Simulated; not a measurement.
Single-point calculation, with input and output: CrO2

System: CrO2 (P4₂/mnm, 6 atoms in the cell).
Method: DFT LDA, spin-orbit coupling, plane waves, PAW; levels and slopes on a dense k mesh at the converged density.

The structure derives from an entry of the Crystallography Open Database. Figures and captions count atoms from 1; the log counts them from 0 in places.

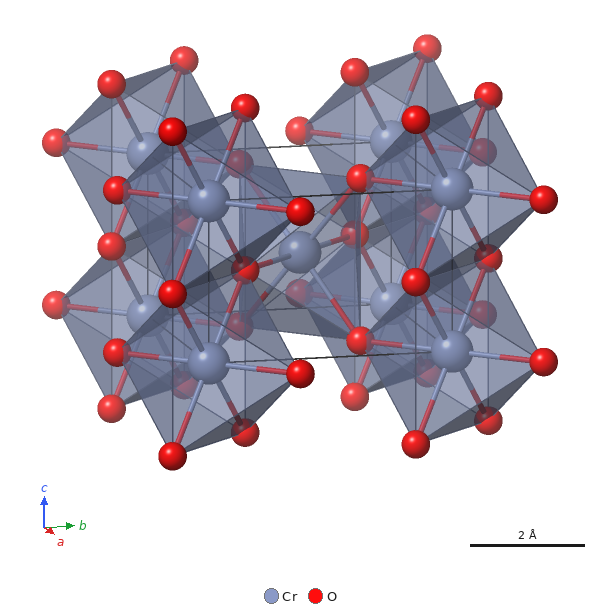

The input geometry (polyhedral view of the cell of the calculation, seen slightly off an axis; polyhedra are completed across the faces of the cell). An atom can appear more than once, as a periodic image.

Input
```yaml
crystal:
  lattice:
    - [4.421, 0.0, 0.0]
    - [0.0, 4.421, 0.0]
    - [0.0, 0.0, 2.917]
  atoms:
    - { symbol: Cr, position: [0.0, 0.0, 0.0], spin: 3.0, spin_axis: [0.0, 0.0, 1.0] }
    - { symbol: Cr, position: [0.5, 0.5, 0.5], spin: 3.0, spin_axis: [0.0, 0.0, 1.0] }
    - { symbol: O, position: [0.301, 0.301, 0.0] }
    - { symbol: O, position: [0.199, 0.801, 0.5] }
    - { symbol: O, position: [0.699, 0.699, 0.0] }
    - { symbol: O, position: [0.801, 0.199, 0.5] }
basis:
  ecutwfc: 420
kpoints:
  mp_grid: { grid: [10, 10, 14] }
hamiltonian:
  xc: lda
  pseudopotentials: { kind: paw_fr }
scf:
  occupations: { method: gaussian, width: 0.05 }
output:
  forces: true
  eigenvalues: true
  eigenstates:
    nscf_kmesh: { grid: [12, 12, 18] }
    top_band: c12
    de_dk: true
    localisation: true
  stress: true
  populations: true
checkpoint:
  write: ck
  compress: false
  write_wavefunctions: false
  write_every: 100000
magnetization:
  noncollinear: true
  spin_orbit: true
```

Run as:
```bash
dft run input.yaml --threads 2 --pin off --max-ram 5120MiB --backend cpu --events-out ev --progress --plain --runs-dir out
```

What the program printed
```
Engine: dft, aarch64-unknown-linux-gnu
Pseudopotentials: kind: paw_fr
Pseudopotential: Cr, paw_fr, valence charge 14, recommended cutoff 420 eV (normal), Cr.paw#standard-fr
Pseudopotential: O, paw_fr, valence charge 6, recommended cutoff 420 eV (normal), O.paw#standard-fr
Functional definition: SPW92
  exchange = slater_x
  correlation = pw_c
Crystal: 6 atoms, lattice volume = 57.013 Å³
Basis set: ecut = 420 eV, 1121 PW (Γ)
Bands: 64, of which v1, the nominal top of the filled ones, is band 52 counted from 1 (51 counted from 0)
Symmetry: 8 space group operations + 8 with time reversal
Magnetic group: BNS 136.501 (UNI 1161), of the structure as read, at distance tolerance 3.8e-5 Å
k-points: 168 of 1400 (time reversal used)
Projection manifold: j_resolved (fully-relativistic pseudo-atomic orbitals)
Non-local potential: Cr, projectors of the file, l = 0: 3, l = 1: 4, l = 2: 6, l = 3: 2
Non-local potential: O, projectors of the file, l = 0: 2, l = 1: 4, l = 2: 2
PAW form: soft (Blöchl's): semilocal exchange-correlation on the pseudo side does not see the compensation charge
PAW frozen core: Cr, regenerated for the run's functional, and the local potential with it (the file was generated under x = pbe(κ = 0.804, μ = 0.2195149727645171), c = pbe(β = 0.06672455060314922))
PAW frozen core: O, regenerated for the run's functional, and the local potential with it (the file was generated under x = pbe(κ = 0.804, μ = 0.2195149727645171), c = pbe(β = 0.06672455060314922))
PAW one-centre angular grid: Cr, 590 points (default); XC on 64 Gauss nodes
PAW one-centre angular grid: O, 110 points (default); XC on 64 Gauss nodes
Initial density: superposition of atomic densities (chi_scale 0.1, normalization cell, long waves kept (reshape's long-wave potential 0.00 eV rms))
Starting moments: Σ|m| = 6 μB on 2 of 6 sites
Initial wavefunctions: pseudopotential atomic-orbital guess
Functional: x = slater, c = lda
SCF iter   1: F=—  HF=-8868.471399 eV  |F-HF|=—  |Δ(HF+E_count)|=         —  Δρ=1.36e-1  dr2=4.45e0  dr2_m=2.40e0  ethr=3.10e-3  |M|=4.00e0 ∫|m|=4.55e0 μB  |m|>n=0.0e0 m-floor=0.0e0 τ_xc=0.0e0  β_m=0.30  ⟨swp⟩=5.5  Hψ=46115  notcnv=0  defer=3
preconditioner: auto → Kerker (q_TF=auto, 2.687 Å⁻¹)  [metal: Δε(μ)=0.001 eV  Ē_g=9.451 eV  σ=0.050 eV  W_gap=0.01  n_scr=18 (ndim 8)  ℏωp=29.5 eV  f_vac=0.000  D(μ)=1.92/eV (n_scr^D=10)]
spin=Noncollinear: Kerker preconditioning applied to the charge; magnetization (m_x, m_y, m_z) channels mix plain (no charge-response kernel on spin).
SCF iter   2: F=—  HF=-8868.451819 eV  |F-HF|=—  |Δ(HF+E_count)|=   1.96e-2  Δρ=8.81e-2  dr2=3.82e-1  dr2_m=1.01e0  ethr=3.10e-3  |M|=4.00e0 ∫|m|=4.64e0 μB  |m|>n=0.0e0 m-floor=0.0e0 τ_xc=7.8e-20  β_m=0.30  ⟨swp⟩=3.0  Hψ=20710  notcnv=0  defer=803
SCF iter   3: F=—  HF=-8868.648359 eV  |F-HF|=—  |Δ(HF+E_count)|=   1.97e-1  Δρ=6.37e-2  dr2=1.87e-1  dr2_m=5.29e-1  ethr=7.34e-4  |M|=4.00e0 ∫|m|=4.61e0 μB  |m|>n=0.0e0 m-floor=0.0e0 τ_xc=1.2e-19  β_m=0.30  ⟨swp⟩=2.1  Hψ=13144  notcnv=0  defer=814
SCF iter   4: F=—  HF=-8868.729564 eV  |F-HF|=—  |Δ(HF+E_count)|=   8.12e-2  Δρ=4.51e-2  dr2=7.89e-3  dr2_m=2.66e-1  ethr=3.60e-4  |M|=4.00e0 ∫|m|=4.58e0 μB  |m|>n=0.0e0 m-floor=0.0e0 τ_xc=1.5e-19  β_m=0.30  ⟨swp⟩=2.4  Hψ=20093  notcnv=0  defer=815
SCF iter   5: F=—  HF=-8868.777797 eV  |F-HF|=—  |Δ(HF+E_count)|=   4.82e-2  Δρ=3.31e-2  dr2=4.99e-3  dr2_m=1.43e-1  ethr=1.52e-5  |M|=4.00e0 ∫|m|=4.55e0 μB  |m|>n=0.0e0 m-floor=0.0e0 τ_xc=1.8e-19  β_m=0.30  ⟨swp⟩=2.0  Hψ=19605  notcnv=0  defer=816
SCF iter   6: F=—  HF=-8868.804743 eV  |F-HF|=—  |Δ(HF+E_count)|=   2.69e-2  Δρ=2.43e-2  dr2=1.58e-3  dr2_m=7.74e-2  ethr=9.60e-6  |M|=4.00e0 ∫|m|=4.53e0 μB  |m|>n=0.0e0 m-floor=0.0e0 τ_xc=2.2e-19  β_m=0.30  ⟨swp⟩=2.0  Hψ=19922  notcnv=0  defer=817
Mixer restart at iter 6: flushing history
spin-set hold released at iteration 6 (site moments contracting): the magnetisation degrees of freedom join the quasi-Newton model from the next iteration; the mixer history was flushed
SCF iter   7: F=—  HF=-8868.817183 eV  |F-HF|=—  |Δ(HF+E_count)|=   1.24e-2  Δρ=1.80e-2  dr2=7.95e-4  dr2_m=4.26e-2  ethr=3.03e-6  |M|=4.00e0 ∫|m|=4.51e0 μB  |m|>n=0.0e0 m-floor=0.0e0 τ_xc=2.3e-19  β_m=0.65  ⟨swp⟩=2.1  Hψ=15505  notcnv=0  defer=817
SCF iter   8: F=—  HF=-8868.831642 eV  |F-HF|=—  |Δ(HF+E_count)|=   1.45e-2  Δρ=1.63e-3  dr2=1.51e-3  dr2_m=1.83e-4  ethr=1.53e-6  |M|=4.00e0 ∫|m|=4.45e0 μB  |m|>n=0.0e0 m-floor=0.0e0 τ_xc=3.2e-19  β_m=0.63  ⟨swp⟩=2.6  Hψ=20579  notcnv=0  defer=825
SCF iter   9: F=—  HF=-8868.831542 eV  |F-HF|=—  |Δ(HF+E_count)|=   9.97e-5  Δρ=1.02e-3  dr2=5.08e-4  dr2_m=1.36e-4  ethr=1.53e-6  |M|=4.00e0 ∫|m|=4.44e0 μB  |m|>n=0.0e0 m-floor=0.0e0 τ_xc=3.3e-19  β_m=0.70  ⟨swp⟩=2.1  Hψ=16548  notcnv=0  defer=804
SCF iter  10: F=—  HF=-8868.831529 eV  |F-HF|=—  |Δ(HF+E_count)|=   1.30e-5  Δρ=5.19e-4  dr2=5.79e-5  dr2_m=3.53e-5  ethr=9.77e-7  |M|=4.00e0 ∫|m|=4.44e0 μB  |m|>n=0.0e0 m-floor=0.0e0 τ_xc=3.4e-19  β_m=0.85  ⟨swp⟩=1.8  Hψ=12679  notcnv=0  defer=788
SCF iter  11: F=—  HF=-8868.831536 eV  |F-HF|=—  |Δ(HF+E_count)|=   6.62e-6  Δρ=1.17e-4  dr2=3.12e-6  dr2_m=1.78e-6  ethr=1.11e-7  |M|=4.00e0 ∫|m|=4.43e0 μB  |m|>n=0.0e0 m-floor=0.0e0 τ_xc=3.6e-19  β_m=0.84  ⟨swp⟩=2.0  Hψ=14396  notcnv=0  defer=788
SCF iter  12: F=—  HF=-8868.831539 eV  |F-HF|=—  |Δ(HF+E_count)|=   2.94e-6  Δρ=2.27e-5  dr2=4.79e-7  dr2_m=3.24e-8  ethr=6.01e-9  |M|=4.00e0 ∫|m|=4.43e0 μB  |m|>n=0.0e0 m-floor=0.0e0 τ_xc=3.5e-19  β_m=0.92  ⟨swp⟩=2.0  Hψ=15579  notcnv=0  defer=790
SCF iter  13: F=—  HF=-8868.831539 eV  |F-HF|=—  |Δ(HF+E_count)|=   3.29e-8  Δρ=6.36e-6  dr2=2.53e-8  dr2_m=1.32e-9  ethr=9.21e-10  |M|=4.00e0 ∫|m|=4.43e0 μB  |m|>n=0.0e0 m-floor=0.0e0 τ_xc=3.5e-19  β_m=0.96  ⟨swp⟩=2.2  Hψ=14841  notcnv=0  defer=790
SCF iter  14: F=—  HF=-8868.831539 eV  |F-HF|=—  |Δ(HF+E_count)|=   1.96e-9  Δρ=2.12e-6  dr2=1.98e-9  dr2_m=9.22e-11  ethr=4.86e-11  |M|=4.00e0 ∫|m|=4.43e0 μB  |m|>n=0.0e0 m-floor=0.0e0 τ_xc=3.5e-19  β_m=0.90  ⟨swp⟩=2.0  Hψ=15512  notcnv=0  defer=790
SCF iter  15: F=—  HF=-8868.831539 eV  |F-HF|=—  |Δ(HF+E_count)|=  4.62e-10  Δρ=5.97e-7  dr2=1.93e-10  dr2_m=9.71e-12  ethr=3.80e-12  |M|=4.00e0 ∫|m|=4.43e0 μB  |m|>n=0.0e0 m-floor=0.0e0 τ_xc=3.5e-19  β_m=0.91  ⟨swp⟩=2.0  Hψ=18297  notcnv=0  defer=790
SCF iter  16: F=—  HF=-8868.831539 eV  |F-HF|=—  |Δ(HF+E_count)|=  3.64e-12  Δρ=3.59e-7  dr2=7.21e-11  dr2_m=8.18e-13  ethr=1.00e-12  |M|=4.00e0 ∫|m|=4.43e0 μB  |m|>n=0.0e0 m-floor=0.0e0 τ_xc=3.5e-19  β_m=0.96  ⟨swp⟩=1.0  Hψ=9882  notcnv=0  defer=790
SCF iter  17: F=-8868.831539 eV  HF=-8868.831539 eV  |F-HF|=3.64e-12  |Δ(HF+E_count)|=  1.09e-11  Δρ=4.41e-8  dr2=9.16e-13  dr2_m=3.67e-14  ethr=1.00e-12  |M|=4.00e0 ∫|m|=4.43e0 μB  |m|>n=0.0e0 m-floor=0.0e0 τ_xc=3.6e-19  ⟨swp⟩=9.5  Hψ=52137  notcnv=0
SCF 1 converged in 17 iterations: F = -8868.831539 eV  dr2 = 9.16e-13
  greatest PAW one-centre occupation: 1.000 electrons in one spin orbital (limit 2), on the Cr atom at site 0 (counted from 0), in its partial waves of l = 0
```

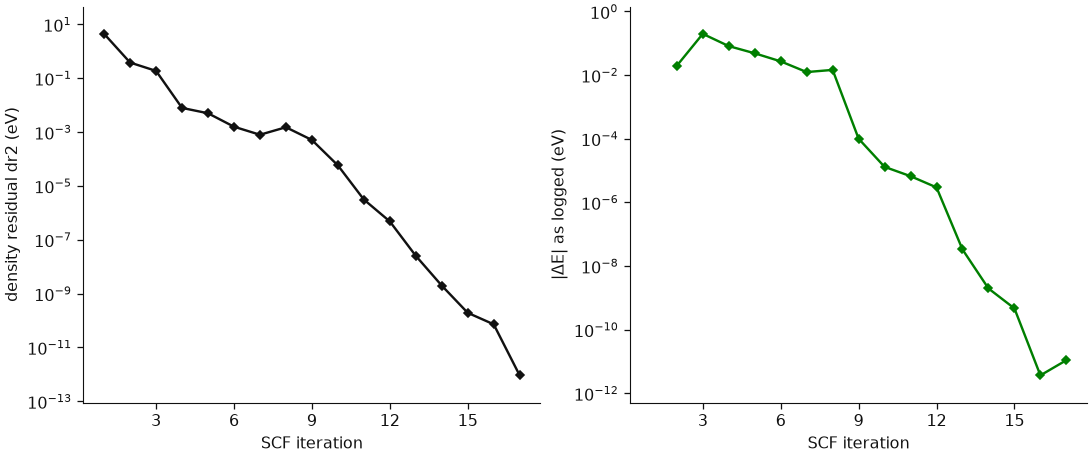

Convergence of the self-consistent field: density residual dr2 and size of the energy change against the SCF iteration. The residual falls almost steadily, with no more than small rises.

```
NSCF: frozen V_eff on 280 k-points
SCF converged after 17 iterations
Magnetization: |M| = 3.9975 μB,  M = (+0.0000, +0.0000, +3.9975) μB
Absolute magnetization: 4.4298 μB (∫|m|, with the PAW one-centre terms)
  site 0: m = (+0.0000, +0.0000, +1.6842) μB, |m| = 1.6842 μB  (R = 0.78 Å)
  site 1: m = (+0.0000, +0.0000, +1.6842) μB, |m| = 1.6842 μB  (R = 0.78 Å)
  site 2: m = (+0.0000, +0.0000, -0.0437) μB, |m| = 0.0437 μB  (R = 0.78 Å)
  site 3: m = (-0.0000, +0.0000, -0.0437) μB, |m| = 0.0437 μB  (R = 0.78 Å)
  site 4: m = (+0.0000, -0.0000, -0.0437) μB, |m| = 0.0437 μB  (R = 0.78 Å)
  site 5: m = (-0.0000, -0.0000, -0.0437) μB, |m| = 0.0437 μB  (R = 0.78 Å)
Free energy (F): -8868.831539 eV
Harris-Foulkes:  -8868.831539 eV  (|F-HF|=3.64e-12)
Internal energy: -8868.829335 eV  (E = F + TS)
E sigma→0 (E₀):  -8868.830437 eV
Entropy (-TS):   -0.002204 eV (-0.367 meV/atom)
Fermi energy:    10.493718 eV
--- Per-component energies (eV) ---
  E_band       = -515.729598
  E_kinetic    = 1370.529426
  E_local      = -4415.636705  (includes V_loc(G=0)·N_el)
  E_nonlocal   = 361.572573
  E_hartree    = 1753.207386
  E_xc         = -563.444739
  E_vxc        = -723.606155  (∫ρ·V_xc dr)
  E_paw        = -2864.046740  (= ΣΔE_a)
  E_vpaw       = -615.014614  (= ΣTr[D̂ρ^β])
  E_aug_tail   = 0.011072  (compensation charges beyond the density's cutoff)
  E_ewald      = -4512.142452
  E_core_change = 1.120844  (= ΣΔE_core)
  E_smearing   = -0.002204  (= −TS)
  E_closure    = 0.000000  (closes the sum)
  Σ components = -8868.831539   (vs F -8868.831539, Δ=0.00e0)
--- Forces (eV/Å), atoms counted from 1 ---
  atom   1  Cr    -0.00000000    -0.00000000     0.00000000
  atom   2  Cr    -0.00000000     0.00000000     0.00000000
  atom   3  O      0.28085180     0.28085180     0.00000000
  atom   4  O     -0.28085180     0.28085180     0.00000000
  atom   5  O     -0.28085180    -0.28085180     0.00000000
  atom   6  O      0.28085180    -0.28085180     0.00000000
  max |Σ_I F_I| component: 1.11e-16 eV/Å
--- Stress (GPa, compression-positive) ---
      -12.686170       0.000000       0.000000
        0.000000     -12.686170       0.000000
        0.000000       0.000000     -16.787228
  P = ⅓ Tr σ = -14.0532 GPa (-140.532 kbar)
--- Band table (eV; the first three rows and the last of 168) ---
  k-point 0: bands = ["-62.3379", "-62.3320", "-60.2253", "-60.2185", "-34.4921", "-34.4449", "-34.0385", "-34.0202", "-33.7002", "-33.6471", "-32.3182", "-32.2697", "-31.6955", "-31.6392", "-31.6052", "-31.5847", "-9.1856", "-9.1461", "-7.4047", "-7.3825", "-6.9693", "-6.9674", "-6.9453", "-6.9448", "2.6841", "3.0531", "3.3403", "3.7825", "3.8845", "4.0711", "4.9965", "5.0040", "5.4935", "5.4986", "6.4284", "6.4338", "6.4733", "6.4776", "6.8745", "6.9426", "8.6881", "8.6952", "8.9682", "9.0265", "9.0554", "9.0902", "9.1188", "9.2121", "9.3769", "9.3783", "9.4029", "9.5284", "9.7148", "11.0488", "11.1003", "11.3275", "11.3474", "11.3728", "11.5648", "11.6957", "13.0167", "13.2594", "14.0134", "14.0345"]
  k-point 1: bands = ["-62.3371", "-62.3313", "-60.2245", "-60.2179", "-34.4908", "-34.4448", "-34.0457", "-34.0278", "-33.6985", "-33.6466", "-32.3176", "-32.2703", "-31.6934", "-31.6385", "-31.6141", "-31.5943", "-9.1352", "-9.0958", "-7.3880", "-7.3660", "-6.9803", "-6.9789", "-6.9571", "-6.9570", "2.7532", "3.1189", "3.3861", "3.8425", "3.9255", "4.1315", "4.9278", "4.9331", "5.3968", "5.3990", "6.5457", "6.5524", "6.6101", "6.6154", "6.6782", "6.7785", "8.2304", "8.4538", "8.7162", "8.7260", "8.8953", "8.9234", "9.2346", "9.3069", "9.4291", "9.4857", "9.6318", "9.7412", "9.7468", "11.0818", "11.1928", "11.3771", "11.4420", "11.4639", "11.6533", "11.6685", "13.0963", "13.2274", "13.9156", "13.9364"]
  k-point 2: bands = ["-62.3350", "-62.3296", "-60.2222", "-60.2160", "-34.4872", "-34.4447", "-34.0657", "-34.0494", "-33.6934", "-33.6455", "-32.3156", "-32.2719", "-31.6872", "-31.6392", "-31.6365", "-31.6210", "-8.9887", "-8.9500", "-7.3448", "-7.3236", "-7.0114", "-7.0111", "-6.9912", "-6.9902", "2.9512", "3.3074", "3.5153", "4.0206", "4.0400", "4.3105", "4.7955", "4.7963", "5.2240", "5.2269", "6.2000", "6.3623", "6.8146", "6.8248", "6.8934", "6.9040", "7.5687", "7.8822", "8.1993", "8.2063", "8.5555", "8.5788", "9.2281", "9.3340", "9.4623", "9.5250", "9.6407", "10.1667", "10.1693", "11.0562", "11.4870", "11.4999", "11.5768", "11.6766", "11.7003", "11.8776", "13.1313", "13.3057", "13.6830", "13.7032"]
  k-point 167: bands = ["-62.3210", "-62.3210", "-60.2068", "-60.2068", "-34.4561", "-34.4561", "-34.1790", "-34.1790", "-33.6517", "-33.6517", "-32.2921", "-32.2921", "-31.7790", "-31.7790", "-31.6388", "-31.6388", "-7.4034", "-7.4034", "-7.3834", "-7.3834", "-7.3441", "-7.3441", "-7.3367", "-7.3367", "3.8190", "3.8190", "3.8522", "3.8522", "4.0393", "4.0393", "4.1476", "4.1476", "5.1844", "5.1844", "5.6432", "5.6432", "6.1249", "6.1249", "6.4588", "6.4588", "7.5931", "7.5931", "7.9644", "7.9644", "8.7018", "8.7018", "8.7842", "8.7842", "9.9598", "9.9598", "10.2439", "10.2439", "10.5094", "10.5094", "11.5689", "11.5689", "12.1314", "12.1314", "12.2942", "12.2942", "13.1969", "13.1969", "13.4814", "13.4814"]
--- Löwdin populations: 6 sites ---
  site symbol       q [e]
     0     Cr     12.7562
     1     Cr     12.7562
     2      O      6.5656
     3      O      6.5656
     4      O      6.5656
     5      O      6.5656
  spilling = 0.004328 (of n_electrons = 52.000000)
--- Fermi surface from the table of eigenstates, both spin states counted (twice the sheets' area in a run without spin) ---
  How far the three rows differ hints at the mesh's error and does not bound it.
  reading                E - E_F (eV)   area (Å⁻²)  resistivity times mean free path along x, y, z (Ω·m²), under one mean free path over the surface
  by tetrahedra               -0.0138       10.559  2.7432e-15  2.7432e-15  3.2566e-15
  by the states' slopes       -0.0010       11.263  2.7999e-15  2.7999e-15  2.5582e-15
  on every second point       -0.0250        8.972  3.4698e-15  3.4698e-15  3.2889e-15
```

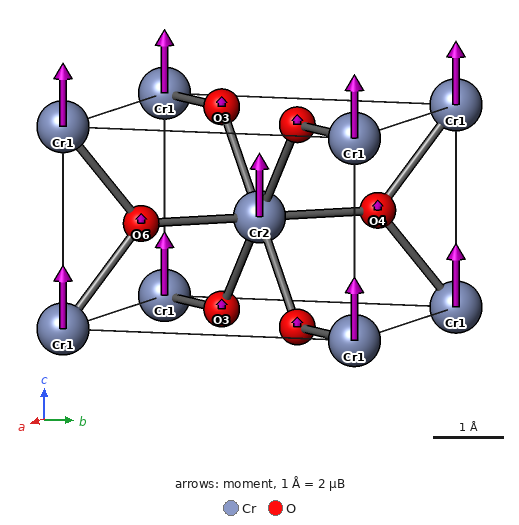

Magnetic moments of the sites as pink arrows (ball-and-stick view of the cell of the calculation, seen slightly off an axis; atoms are numbered from 1 in the order of the input); small moments hardly show. Site moments: Cr1, Cr2 (1.87 μB); all 4 O atoms (0.31 μB). They are counted near the atoms and needn't add up to the moment of the cell.

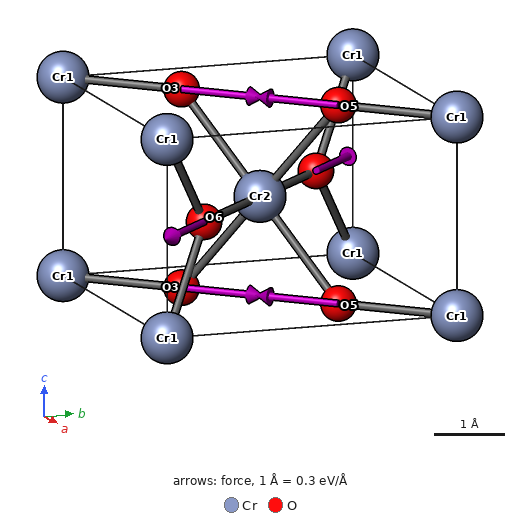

Forces on the atoms as pink arrows (ball-and-stick view of the cell of the calculation, seen slightly off an axis; atoms are numbered from 1 in the order of the input). The largest act on all 4 O atoms (0.40 eV/Å). The geometry is not a stationary point of this energy.

Key numbers

- outcome: converged
- space group (tolerance 0.01 Å): P4₂/mnm (136)
- electrons treated: 52
- free energy: −8868.8315 eV
- Fermi energy: 10.494 eV
- net moment of the cell: 4.00 μB
- integrated absolute moment: 4.43 μB
- pressure: −14.05 GPa
- largest force (length of the vector): 0.397 eV/Å
- hardware: 2 threads of Arm Neoverse N1, 98 GiB of memory available, shared host
- wall time: 9.4 min (CPU time 19 min)
- peak memory: 1.5 GiB

Notes

The electronic state found may not be the lowest one. The cell is under a tension of 14.1 GPa at this level, so it is not at its equilibrium volume.
